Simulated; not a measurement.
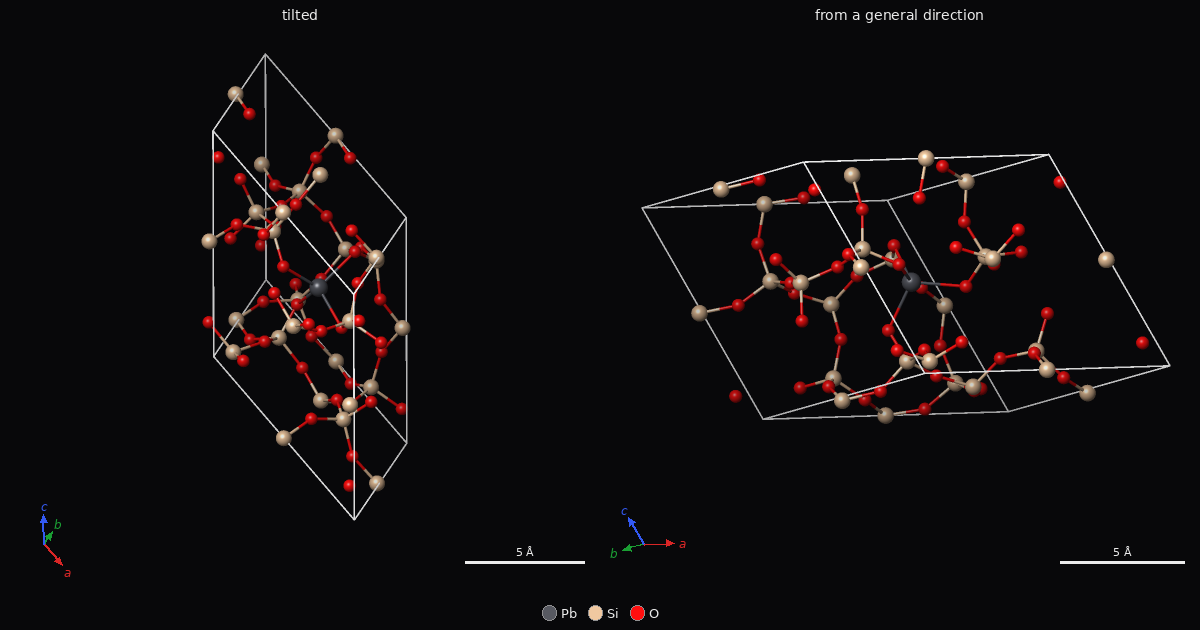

Crystal structure, ball-and-stick style, seen slightly off an axis and from a general direction. The edges of the supercell are marked. The host is SiO2, in a cell of 48 sites, and the cell carries a charge of -1.

**Where does the cell differ from the host, and how?**

Lead on a silicon site (a substitutional impurity). It is bonded to four O in a tetrahedral arrangement at about 2.2 Å.

The numbers come from an electronic-structure code, DFT PBE, scalar-relativistic, plane waves, PAW, using 420 eV cutoff, 2×2×2 k-mesh, Gaussian smearing of 0.01 eV, collinear spins.

**Is there a net spin in the supercell?**

Yes, a net moment of 1.0 μB per cell in this solution.

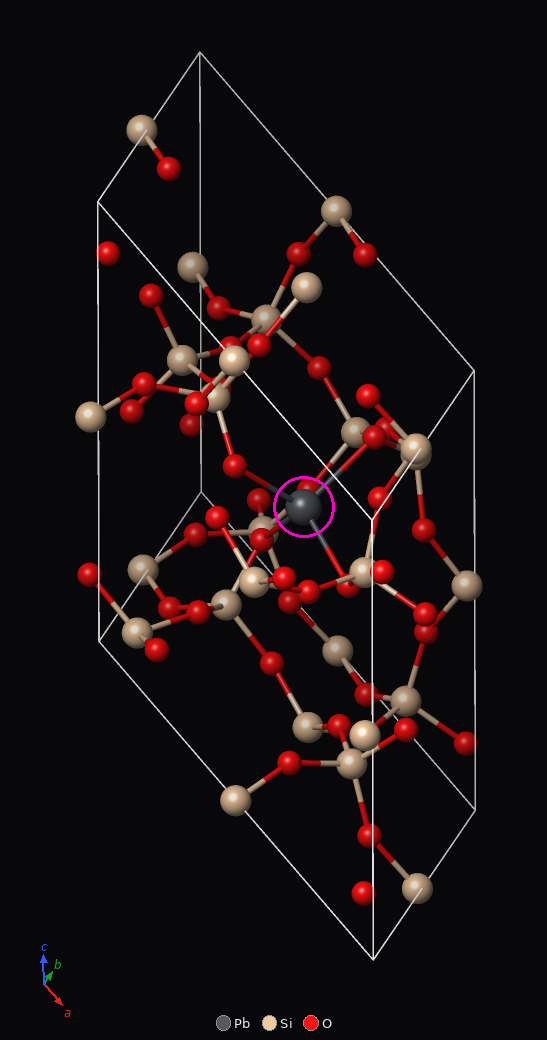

The same cell with a ring at the defect's site.

The atoms were relaxed in the host's cell with DFT PBE, scalar-relativistic, plane waves, PAW.

The PBE relaxation behind this (48 atoms in its input) needed 6.1 min of wall time on 4 threads of Arm Neoverse V2, with a peak memory of 2.8 GiB. The machine was shared, so the time is rough. The program was a development build.
